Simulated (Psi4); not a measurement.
# COF2 (carbonyl fluoride) at CAM-B3LYP/aug-cc-pVDZ

What is the vertical electron affinity of COF2 (carbonyl fluoride) at CAM-B3LYP/aug-cc-pVDZ? 

The results are computed with Psi4 1.11.

1 further run of the same task is left out (it didn't finish).

**Measured values to compare with.**

NIST CCCBDB quotes, for the gas: dipole moment 0.95 D.

The runs below are set against these values where they give the same quantity.

**1. The molecule**

The species is COF2 (4 atoms), meant as a singlet with charge 0. As SMILES, `O=C(F)F`. Geometry: relaxed at PBE0-D4/def2-TZVP.

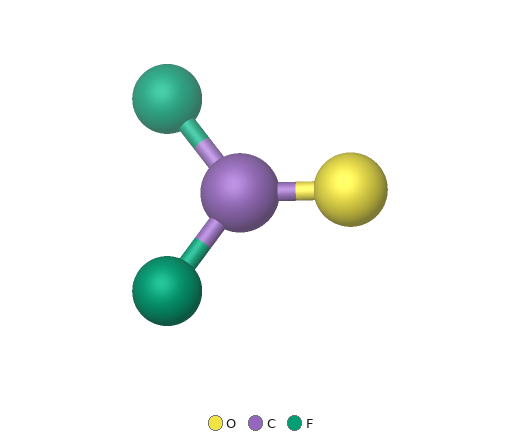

Viewed from a chosen angle; oxygen yellow, carbon purple, fluorine teal.

**2. Energy and forces at CAM-B3LYP/aug-cc-pVDZ**

Contents of input.json:

```json
{
  "schema_name": "qcschema_input",
  "schema_version": 1,
  "molecule": {
    "schema_name": "qcschema_molecule",
    "schema_version": 2,
    "symbols": ["O", "C", "F", "F"],
    "geometry": [-2.34828707, -0.29744289, 0.29084775, -0.17353355, -0.02197751, 0.02148619, 1.59774454, -1.5621799, 0.80250999, 0.92405718, 1.8816003, -1.11486282],
    "molecular_charge": 0,
    "molecular_multiplicity": 1,
    "fix_symmetry": "c1"
  },
  "driver": "gradient",
  "model": {
    "method": "cam-b3lyp",
    "basis": "aug-cc-pVDZ"
  },
  "keywords": {
    "puream": true,
    "e_convergence": 1e-09,
    "d_convergence": 1e-08,
    "scf_type": "pk",
    "dft_radial_points": 99,
    "dft_spherical_points": 590,
    "scf_properties": ["LOWDIN_CHARGES", "WIBERG_LOWDIN_INDICES", "QUADRUPOLE"]
  }
}
```

Run with:

```console
$ psi4 --qcschema input.json -n 1 --memory 1600MB
```

stdout:

```text
[...]
  Running in c1 symmetry.
[...]
  Nuclear repulsion =  120.136422958684221
[...]
  Multiplicity = 1
[...]
  Nalpha       = 16
  Nbeta        = 16
[...]
    Number of basis functions: 92
[...]
   @RKS iter   1:  -312.81238593396364   -2.12319e-01   7.41237e-03 DIIS/ADIIS
[...]
   @RKS iter  11:  -312.97575175375039   -1.19371e-12   4.24755e-09 DIIS
[...]
    Orbital Energies [Eh]
    ---------------------
    Doubly Occupied:
       1A    -24.870931     2A    -24.870927     3A    -19.283360
       4A    -10.539798     5A     -1.443094     6A     -1.368681
       7A     -1.214946     8A     -0.789178     9A     -0.718280
      10A     -0.671369    11A     -0.638971    12A     -0.568861
      13A     -0.562490    14A     -0.548047    15A     -0.483136
      16A     -0.439897
[...]
  @RKS Final Energy:  -312.97575175375039
   => Energetics <=
    Nuclear Repulsion Energy =            120.1364229586842214
    One-Electron Energy =                -670.4037558587143621
    Two-Electron Energy =                 263.1678003334669711
    DFT Exchange-Correlation Energy =     -25.8762191871872105
    Empirical Dispersion Energy =           0.0000000000000000
    VV10 Nonlocal Energy =                  0.0000000000000000
    Total Energy =                       -312.9757517537503873
[...]
 Multipole Moments:
 ------------------------------------------------------------------------------------
     Multipole            Electronic (a.u.)      Nuclear  (a.u.)        Total (a.u.)
 ------------------------------------------------------------------------------------
 L = 1.  Multiply by 2.5417464519 to convert [e a0] to [Debye]
 Dipole X            :          1.5643457           -1.1401014            0.4242443
 Dipole Y            :          0.1981537           -0.1444089            0.0537448
 Dipole Z            :         -0.1937604            0.1412094           -0.0525510
 Magnitude           :                                                    0.4308519
 L = 2.  Multiply by 1.3450342976 to convert [e a0^2] to [Debye ang]
 Quadrupole XX       :        -92.1518487           74.7397708          -17.4120779
 Quadrupole XY       :          1.0774769           -1.2320205           -0.1545436
[...]
  -Total Gradient:
     Atom            X                  Y                   Z
    ------   -----------------  -----------------  -----------------
       1        0.011805359484     0.001495282701    -0.001462094739
       2        0.000327122347     0.000043769475    -0.000042013980
       3       -0.007525482689     0.006695283175    -0.003404137532
       4       -0.004606804190    -0.008234323044     0.004908229359
[...]
```

The result, in JSON:

```text
{
 "driver": "gradient",
 "model": {
  "method": "cam-b3lyp",
  "basis": "aug-cc-pVDZ"
 },
 "success": true,
 "return_result": [0.011805359484280409, 0.001495282700902295, -0.0014620947387761069, 0.0003271223466186912, 4.376947497605754e-05, -4.201397972301846e-05, -0.007525482688728713, 0.006695283174993044, -0.003404137532475468, -0.004606804190451508, -0.008234323044209929, 0.004908229359465971],
 "properties": {
  "calcinfo_nbasis": 92,
  "calcinfo_nmo": 92,
  "calcinfo_nalpha": 16,
  "calcinfo_nbeta": 16,
  "calcinfo_natom": 4,
  "nuclear_repulsion_energy": 120.13642295868422,
  "return_energy": -312.9757517537504,
  "return_gradient": [0.011805359484280409, 0.001495282700902295, -0.0014620947387761069, 0.0003271223466186912, 4.376947497605754e-05, -4.201397972301846e-05, -0.007525482688728713, 0.006695283174993044, -0.003404137532475468, -0.004606804190451508, -0.008234323044209929, 0.004908229359465971],
  "scf_one_electron_energy": -670.4037558587144,
  "scf_two_electron_energy": 263.16780033346697,
  "scf_xc_energy": -25.87621918718721,
  "scf_dipole_moment": [0.424244300594111, 0.0537448467067807, -0.05255103612768752],
  "scf_total_energy": -312.9757517537504,
  "scf_total_gradient": [0.011805359484280409, 0.001495282700902295, -0.0014620947387761069, 0.0003271223466186912, 4.376947497605754e-05, -4.201397972301846e-05, -0.007525482688728713, 0.006695283174993044, -0.003404137532475468, -0.004606804190451508, -0.008234323044209929, 0.004908229359465971],
  "scf_iterations": 11
 }
}
```

Wall time 19 s (1 thread of Intel Xeon 6975P-C (Granite Rapids), shared host); peak memory 1 GiB.

**3. The doublet anion at the same level**

Contents of job.dat:

```
memory 1600 mb

molecule mol {
  -1 2
  O     -1.242660    -0.157400     0.153910
  C     -0.091830    -0.011630     0.011370
  F      0.845490    -0.826670     0.424670
  F      0.488990     0.995700    -0.589960
  units angstrom
  symmetry c1
  no_reorient
  no_com
}

set basis aug-cc-pVDZ
set reference uks
set puream true
set e_convergence 1e-09
set d_convergence 1e-08
set scf_type pk
set dft_radial_points 99
set dft_spherical_points 590
set maxiter 100

energy_value = gradient("cam-b3lyp")
```

Run with:

```console
$ psi4 -n 1 job.dat job.out
```

job.out:

```text
[...]
  Running in c1 symmetry.
[...]
  Nuclear repulsion =  120.136422940772263
[...]
  Multiplicity = 2
[...]
  Nalpha       = 17
  Nbeta        = 16
[...]
    Number of basis functions: 92
[...]
   @UKS iter   1:  -312.66780196550326   -6.77346e-02   8.31977e-03 DIIS/ADIIS
[...]
   @UKS iter  24:  -312.90869401711223   -3.92220e-12   4.32294e-09 DIIS
[...]
   @S^2 Observed:                7.510281346E-01
[...]
    Orbital Energies [Eh]
    ---------------------
    Alpha Occupied:
       1A    -24.654090     2A    -24.654089     3A    -19.048020
       4A    -10.297282     5A     -1.228789     6A     -1.156676
       7A     -0.990754     8A     -0.580276     9A     -0.506917
      10A     -0.460745    11A     -0.427955    12A     -0.364450
      13A     -0.350305    14A     -0.340506    15A     -0.276741
      16A     -0.223796    17A      0.093424
    Alpha Virtual:
      18A      0.158708    19A      0.194589    20A      0.196549
      21A      0.205003    22A      0.315775    23A      0.320840
      24A      0.344534    25A      0.354823    26A      0.363090
[...]
  @UKS Final Energy:  -312.90869401711223
   => Energetics <=
    Nuclear Repulsion Energy =            120.1364229407722632
    One-Electron Energy =                -677.2741256286692533
    Two-Electron Energy =                 270.2306366005624909
    DFT Exchange-Correlation Energy =     -26.0016279297776975
    Empirical Dispersion Energy =           0.0000000000000000
    VV10 Nonlocal Energy =                  0.0000000000000000
    Total Energy =                       -312.9086940171122251
[...]
 Multipole Moments:
 ------------------------------------------------------------------------------------
     Multipole            Electronic (a.u.)      Nuclear  (a.u.)        Total (a.u.)
 ------------------------------------------------------------------------------------
 L = 1.  Multiply by 2.5417464519 to convert [e a0] to [Debye]
 Dipole X            :         -2.5029381            2.8687176            0.3657796
 Dipole Y            :         -0.3170458            0.3633754            0.0463297
 Dipole Z            :          0.3101626           -0.3554764           -0.0453138
 Magnitude           :                                                    0.3714761
[...]
  -Total Gradient:
     Atom            X                  Y                   Z
    ------   -----------------  -----------------  -----------------
       1        0.076576777892     0.009699589652    -0.009484546462
       2       -0.028733786023    -0.003637180579     0.003557243383
       3       -0.029856862910     0.027315822889    -0.013932545443
       4       -0.017985774274    -0.033378199296     0.019859812196
[...]
```

Run time: 36 s. Hardware: 1 thread of Intel Xeon 6975P-C (Granite Rapids), shared host; peak memory 1 GiB.

**4. What came out**

Level: CAM-B3LYP/aug-cc-pVDZ.

```
                                         quantity          value
                       singlet COF2: total energy  -312.97575 Eh
                      singlet COF2: dipole moment         1.10 D
                        singlet COF2: HOMO energy      -11.97 eV
                        singlet COF2: LUMO energy        0.52 eV
                      singlet COF2: HOMO–LUMO gap       12.49 eV
           singlet COF2: largest force on an atom     0.617 eV/Å
                      doublet anion: total energy  -312.90869 Eh
doublet anion: HOMO energy (highest over α and β)        2.54 eV
 doublet anion: LUMO energy (lowest over α and β)        4.32 eV
                              doublet anion: ⟨S²⟩          0.751
          doublet anion: largest force on an atom     3.999 eV/Å
vertical electron affinity (to the doublet anion)      -1.825 eV
```

What this shows: The anion lies 1.82 eV (176 kJ/mol) above the neutral: the electron isn't bound at this level, and such a value depends on the basis. The largest force (singlet COF2) is 0.62 eV/Å: the shape isn't a stationary point for this species at this level. At CAM-B3LYP/aug-cc-pVDZ: The measured dipole moment is 0.95 D (NIST CCCBDB); the computed value is 0.15 D (15 %) too high. The HOMO (doublet anion) lies at positive energy, 2.54 eV; only total energies tell whether the electron is bound.
